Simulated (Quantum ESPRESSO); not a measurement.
## GaSb (F-43m): modes at Γ and the response to a field

Which modes does GaSb (F-43m) have at the zone centre?

Program: Quantum ESPRESSO 7.5. Level of theory: DFT LDA, scalar-relativistic, plane waves, GBRV ultrasoft pseudopotentials. Results are calculated unless marked as measured.

The database entry behind the starting cell differs from later determinations by our own check (about 0.4 % long), so it need not match the best structure at ambient conditions.

## (1) The starting structure

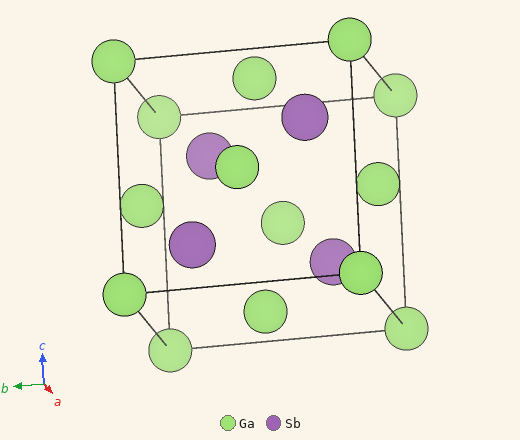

The cell as given, from a free direction (gallium green, antimony purple). This picture shows the conventional cell, with its axes. Some periodic images of atoms are drawn too.

As a file:

```
Ga Sb
1.0
    -3.05900    0.00000    3.05900
     0.00000    3.05900    3.05900
    -3.05900    3.05900    0.00000
Ga Sb
1 1
Cartesian
  0.0000 0.0000 0.0000
  -1.5295 1.5295 1.5295
```

## (2) A first look

A cheap run with smearing and empty bands tells whether the crystal has a gap, which decides between fixed occupations and smearing later on.

probe.in reads:

```
&CONTROL
  calculation = 'scf'
  prefix      = 'x'
  outdir      = './tmp'
  pseudo_dir  = './pseudo'
  tprnfor     = .true.
  tstress     = .true.
  verbosity   = 'high'
/
&SYSTEM
  ibrav       = 2
  celldm(1)   = 11.56134443
  nat         = 2
  ntyp        = 2
  ecutwfc     = 50.0
  ecutrho     = 400.0
  occupations = 'smearing'
  smearing    = 'gaussian'
  degauss     = 0.01
/
&ELECTRONS
  conv_thr         = 1.0d-07
  mixing_beta      = 0.7
  electron_maxstep = 100
/
ATOMIC_SPECIES
 Ga     69.7230  Ga.upf
 Sb    121.7600  Sb.upf
ATOMIC_POSITIONS crystal
 Ga     0.000000000   0.000000000   0.000000000
 Sb     0.250000000   0.250000000   0.250000000
K_POINTS automatic
 6 6 6 1 1 1
```

The run is started by

```sh
$ OMP_NUM_THREADS=1 mpirun -n 4 pw.x -nk 4 -in probe.in > probe.out
```

Log:

```text
[banners, grids, parts of the stress and lines that vanish by symmetry left out]
Program PWSCF v.7.5
     bravais-lattice index     =            2
     lattice parameter (alat)  =      11.5613  a.u.
[...]
kinetic-energy cutoff     =      50.0000  Ry
     charge density cutoff     =     400.0000  Ry
     scf convergence threshold =      1.0E-07
[...]
Exchange-correlation=  SLA  PZ   NOGX NOGC
                           (   1   1   0   0   0   0   0)
[...]
24 Sym. Ops. (no inversion) found
[...]
(     0          1          0      )
                  (     0          0          1      )
[...]
(  0.0000000  1.0000000  0.0000000 )
                  (  0.0000000  0.0000000  1.0000000 )
[...]
(     1          0         -1      )
                  (     0          0         -1      )
[...]
(  0.0000000  1.0000000  0.0000000 )
[...]
(    -1          0          1      )
                  (    -1          0          0      )
[...]
(  0.0000000  0.0000000  1.0000000 )
                  (  0.0000000 -1.0000000  0.0000000 )
[...]
number of k points=    28  Gaussian smearing, width (Ry)=  0.0100
[...]
End of self-consistent calculation
[...]
the Fermi energy is     8.0469 ev
!    total energy              =    -599.56211967 Ry
[...]
convergence has been achieved in  10 iterations
[...]
atom    1 type  1   force =     0.00000000    0.00000000    0.00000000
     atom    2 type  2   force =    -0.00000000    0.00000000    0.00000000
[...]
Total force =     0.000000     Total SCF correction =     0.000000
[...]
total   stress  (Ry/bohr**3)                   (kbar)     P=      -18.69
[...]
XML data file, charge density, pseudopotentials, collected wavefunctions

   JOB DONE.
```

Wall time 9.5 s (4 MPI ranks of Arm Neoverse V2, shared host); 38 s of CPU time.

Numbers from this step:

| Item | Value |
| --- | --- |
| volume per atom | 28.62 Å³ |
| pressure | -1.869 GPa |
| gap on the k-mesh | 0.4567 eV |

A gap of 0.46 eV opens on this mesh, so the crystal is taken as an insulator; the start stands at -1.9 GPa.

## (3) Relaxing the cell and atoms

The relaxation runs at a cutoff a fifth above that of the response, since stress converges more slowly with the basis than frequencies do. Forces and stress are brought to rest with tight thresholds.

relax.in reads:

```
&CONTROL
  calculation   = 'vc-relax'
  prefix        = 'x'
  outdir        = './tmp'
  pseudo_dir    = './pseudo'
  tprnfor       = .true.
  tstress       = .true.
  forc_conv_thr = 2.0d-05
  etot_conv_thr = 1.0d-07
  nstep         = 40
/
&SYSTEM
  ibrav       = 2
  celldm(1)   = 11.56134443
  nat         = 2
  ntyp        = 2
  ecutwfc     = 60
  ecutrho     = 480.0
  occupations = 'fixed'
  nbnd        = 19
/
&ELECTRONS
  conv_thr         = 1.0d-11
  mixing_beta      = 0.7
  electron_maxstep = 100
/
&IONS
/
&CELL
  press_conv_thr = 0.2
/
ATOMIC_SPECIES
 Ga     69.7230  Ga.upf
 Sb    121.7600  Sb.upf
ATOMIC_POSITIONS crystal
 Ga     0.000000000   0.000000000   0.000000000
 Sb     0.250000000   0.250000000   0.250000000
K_POINTS automatic
 10 10 10 1 1 1
```

The run is started by

```sh
$ OMP_NUM_THREADS=1 mpirun -n 4 pw.x -nk 4 -in relax.in > relax.out
```

Log:

```text
[banners, grids, parts of the stress and lines that vanish by symmetry left out]
[banner, memory and clock lines left out]
Program PWSCF v.7.5

[...]
kinetic-energy cutoff     =      60.0000  Ry
     charge density cutoff     =     480.0000  Ry
     scf convergence threshold =      1.0E-11
[...]
energy convergence thresh.=      1.0E-07
     force convergence thresh. =      2.0E-05
     press convergence thresh. =      2.0E-01
     Exchange-correlation=  SLA  PZ   NOGX NOGC
                           (   1   1   0   0   0   0   0)
[...]
24 Sym. Ops. (no inversion) found
[...]
number of k points=   110
[...]
End of self-consistent calculation
[...]
highest occupied, lowest unoccupied level (ev):     7.8817    8.2310
!    total energy              =    -599.56265996 Ry
[...]
convergence has been achieved in  19 iterations
[...]
atom    1 type  1   force =    -0.00000000   -0.00000000   -0.00000000
     atom    2 type  2   force =     0.00000000    0.00000000    0.00000000
     Total force =     0.000000     Total SCF correction =     0.000000
[...]
total   stress  (Ry/bohr**3)                   (kbar)     P=      -17.77
[...]
number of bfgs steps    =   0
[...]
CELL_PARAMETERS (alat= 11.56134443)
[...]
ATOMIC_POSITIONS (crystal)
Ga               0.0000000000       -0.0000000000        0.0000000000
Sb               0.2500000000        0.2500000000        0.2500000000
[...]
New effective cutoffs (rho, wfc):  482.57   60.36
[...]
End of self-consistent calculation
[...]
highest occupied, lowest unoccupied level (ev):     8.0042    8.3734
!    total energy              =    -599.56302292 Ry
[...]
convergence has been achieved in   6 iterations
[...]
atom    1 type  1   force =     0.00000000    0.00000000    0.00000000
     atom    2 type  2   force =     0.00000000    0.00000000    0.00000000
     Total force =     0.000000     Total SCF correction =     0.000000
[...]
total   stress  (Ry/bohr**3)                   (kbar)     P=      -13.39
[...]
number of bfgs steps    =   1
[...]
CELL_PARAMETERS (alat= 11.56134443)
[...]
ATOMIC_POSITIONS (crystal)
Ga               0.0000000000       -0.0000000000        0.0000000000
Sb               0.2500000000        0.2500000000        0.2500000000
[...]
New effective cutoffs (rho, wfc):  486.98   60.91
[...]
End of self-consistent calculation
[...]
highest occupied, lowest unoccupied level (ev):     8.1909    8.5906
!    total energy              =    -599.56337194 Ry
[...]
convergence has been achieved in   9 iterations
[...]
atom    1 type  1   force =    -0.00000000   -0.00000000    0.00000000
     atom    2 type  2   force =    -0.00000000    0.00000000   -0.00000000
     Total force =     0.000000     Total SCF correction =     0.000000
[...]
total   stress  (Ry/bohr**3)                   (kbar)     P=       -6.52
[...]
number of bfgs steps    =   2
[...]
CELL_PARAMETERS (alat= 11.56134443)
[...]
ATOMIC_POSITIONS (crystal)
[...]
New effective cutoffs (rho, wfc):  491.15   61.43
[...]
End of self-consistent calculation
[...]
highest occupied, lowest unoccupied level (ev):     8.3683    8.7970
!    total energy              =    -599.56346816 Ry
[...]
convergence has been achieved in   9 iterations
[...]
atom    1 type  1   force =     0.00000000    0.00000000    0.00000000
     atom    2 type  2   force =    -0.00000000   -0.00000000   -0.00000000
     Total force =     0.000000     Total SCF correction =     0.000000
[...]
total   stress  (Ry/bohr**3)                   (kbar)     P=        0.36
[...]
number of bfgs steps    =   3
[...]
CELL_PARAMETERS (alat= 11.56134443)
[...]
ATOMIC_POSITIONS (crystal)
[...]
New effective cutoffs (rho, wfc):  490.94   61.41
[...]
End of self-consistent calculation
[...]
highest occupied, lowest unoccupied level (ev):     8.3591    8.7863
!    total energy              =    -599.56346846 Ry
[...]
convergence has been achieved in   6 iterations
[...]
atom    1 type  1   force =     0.00000000   -0.00000000   -0.00000000
     atom    2 type  2   force =    -0.00000000   -0.00000000   -0.00000000
     Total force =     0.000000     Total SCF correction =     0.000000
[...]
total   stress  (Ry/bohr**3)                   (kbar)     P=       -0.01
[...]
number of bfgs steps    =   4
[...]
small trust_radius: resetting bfgs history
[...]
CELL_PARAMETERS (alat= 11.56134443)
[...]
ATOMIC_POSITIONS (crystal)
[...]
New effective cutoffs (rho, wfc):  490.94   61.41
[...]
End of self-consistent calculation
[...]
highest occupied, lowest unoccupied level (ev):     8.3591    8.7863
!    total energy              =    -599.56346846 Ry
[...]
convergence has been achieved in   2 iterations
[...]
atom    1 type  1   force =    -0.00000000   -0.00000000    0.00000000
     atom    2 type  2   force =     0.00000000    0.00000000    0.00000000
     Total force =     0.000000     Total SCF correction =     0.000000
[...]
total   stress  (Ry/bohr**3)                   (kbar)     P=       -0.00
[...]
bfgs converged in   6 scf cycles and   5 bfgs steps
[...]
End of BFGS Geometry Optimization
     Final enthalpy           =    -599.5634684583 Ry
     File ./tmp/x.bfgs deleted, as requested
[...]
CELL_PARAMETERS (alat= 11.56134443)
[...]
ATOMIC_POSITIONS (crystal)
Ga               0.0000000000       -0.0000000000       -0.0000000000
Sb               0.2500000000        0.2500000000        0.2500000000
[...]
Final scf calculation at the relaxed structure.
[...]
kinetic-energy cutoff     =      60.0000  Ry
     charge density cutoff     =     480.0000  Ry
     scf convergence threshold =      1.0E-13
[...]
press convergence thresh. =      2.0E-01
     Exchange-correlation=  SLA  PZ   NOGX NOGC
                           (   1   1   0   0   0   0   0)
[...]
24 Sym. Ops. (no inversion) found
[...]
number of k points=   110
[...]
c_bands:  1 eigenvalues not converged
     c_bands:  1 eigenvalues not converged
     c_bands:  1 eigenvalues not converged
     c_bands:  1 eigenvalues not converged
[...]
c_bands:  1 eigenvalues not converged
     c_bands:  1 eigenvalues not converged
[...]
End of self-consistent calculation
[...]
highest occupied, lowest unoccupied level (ev):     8.3591    8.7863
!    total energy              =    -599.56337636 Ry
[...]
convergence has been achieved in  20 iterations
[...]
atom    1 type  1   force =     0.00000000    0.00000000    0.00000000
     atom    2 type  2   force =    -0.00000000   -0.00000000   -0.00000000
     Total force =     0.000000     Total SCF correction =     0.000000
[...]
total   stress  (Ry/bohr**3)                   (kbar)     P=        0.31
[...]
XML data file, charge density, pseudopotentials, collected wavefunctions
```

Run time: 4.4 min. Hardware: 4 MPI ranks; 17 min of CPU time.

Relaxation path:

| step | energy less that of the first step (eV) | largest force (eV/Å) | pressure (GPa) | volume (Å³) |
| --- | --- | --- | --- | --- |
| 1 | 0.0000 | 0.0000 | -1.78 | 57.25 |
| 2 | -0.0049 | 0.0000 | -1.34 | 56.73 |
| 3 | -0.0097 | 0.0000 | -0.65 | 55.96 |
| 4 | -0.0110 | 0.0000 | 0.04 | 55.25 |
| 5 | -0.0110 | 0.0000 | 0.00 | 55.29 |
| 6 | -0.0110 | 0.0000 | 0.00 | 55.29 |
| 7 | -0.0097 | 0.0000 | 0.03 | 55.29 |

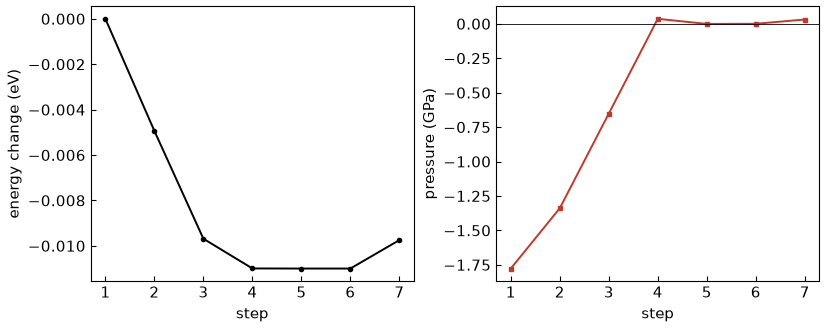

Energy and pressure along the relaxation.

| conventional cell, symmetrised | before | after | change |
| --- | --- | --- | --- |
| a (Å) | 6.118 | 6.047 | -1.2 % |
| b (Å) | 6.118 | 6.047 | -1.2 % |
| c (Å) | 6.118 | 6.047 | -1.2 % |
| volume (Å³/atom) | 28.62 | 27.64 | -3.4 % |

Final coordinates:

```
Ga Sb
1.0
    -3.02365    0.00000    3.02365
     0.00000    3.02365    3.02365
    -3.02365    3.02365    0.00000
Ga Sb
1 1
Direct
  0.00000 0.00000 0.00000
  0.25000 0.25000 0.25000
```

The last row of the table of steps is pw.x's closing run on a basis chosen anew for the final cell, so its energy can jump.

Read from the output:

```yaml
volume_per_atom: 27.64 Å³
pressure: 0.031 GPa
gap_on_the_k_mesh: 0.4272 eV
```

The volume changes by -3.4 % from the cell with which this run began.

## (4) Ground state

Perturbation theory inherits every error of the wavefunctions, so the threshold is set near the limit of the arithmetic. With a gap, occupations are fixed, which also allows the response to an electric field.

scf.in reads:

```
&CONTROL
  calculation = 'scf'
  prefix      = 'x'
  outdir      = './tmp'
  pseudo_dir  = './pseudo'
  tprnfor     = .true.
  tstress     = .true.
/
&SYSTEM
  ibrav       = 2
  celldm(1)   = 11.4277232
  nat         = 2
  ntyp        = 2
  ecutwfc     = 50.0
  ecutrho     = 400.0
  occupations = 'fixed'
  nbnd        = 19
/
&ELECTRONS
  conv_thr         = 1.0d-12
  mixing_beta      = 0.7
  electron_maxstep = 100
/
ATOMIC_SPECIES
 Ga     69.7230  Ga.upf
 Sb    121.7600  Sb.upf
ATOMIC_POSITIONS crystal
 Ga     0.000000000   0.000000000   0.000000000
 Sb     0.250000000   0.250000000   0.250000000
K_POINTS automatic
 8 8 8 1 1 1
```

The run is started by

```sh
$ OMP_NUM_THREADS=1 mpirun -n 4 pw.x -nk 4 -in scf.in > scf.out
```

Log:

```text
[banners, grids, parts of the stress and lines that vanish by symmetry left out]
[banner, memory and clock lines left out]
Program PWSCF v.7.5

[...]
kinetic-energy cutoff     =      50.0000  Ry
     charge density cutoff     =     400.0000  Ry
     scf convergence threshold =      1.0E-12
[...]
Exchange-correlation=  SLA  PZ   NOGX NOGC
                           (   1   1   0   0   0   0   0)
[...]
24 Sym. Ops. (no inversion) found
[...]
number of k points=    60
[...]
End of self-consistent calculation
[...]
highest occupied, lowest unoccupied level (ev):     8.3327    8.7965
!    total energy              =    -599.56288638 Ry
[...]
convergence has been achieved in  19 iterations
[...]
atom    1 type  1   force =     0.00000000    0.00000000    0.00000000
     atom    2 type  2   force =     0.00000000    0.00000000    0.00000000
     Total force =     0.000000     Total SCF correction =     0.000000
[...]
total   stress  (Ry/bohr**3)                   (kbar)     P=       -0.72
[...]
XML data file, charge density, pseudopotentials, collected wavefunctions
```

Elapsed: 27 s, on 4 MPI ranks.

This step gave:

```yaml
pressure: -0.072 GPa
gap_on_the_k_mesh: 0.4638 eV
```

The cell stands at -0.072 GPa, close enough for phonons.

(Part 1 of 4 ends here.)

[Host names and launcher messages were left out of these logs when they were recorded.]

[Logs are printed without paths, hosts, clocks, repeated set-up lines and the standing remarks that a program may print on its own settings, such as how far it seeks lower states.]

[Hosts, paths, dates, database ids (printed as entryN), source tags and the programs' standing remarks are cut or masked in the printed files.]
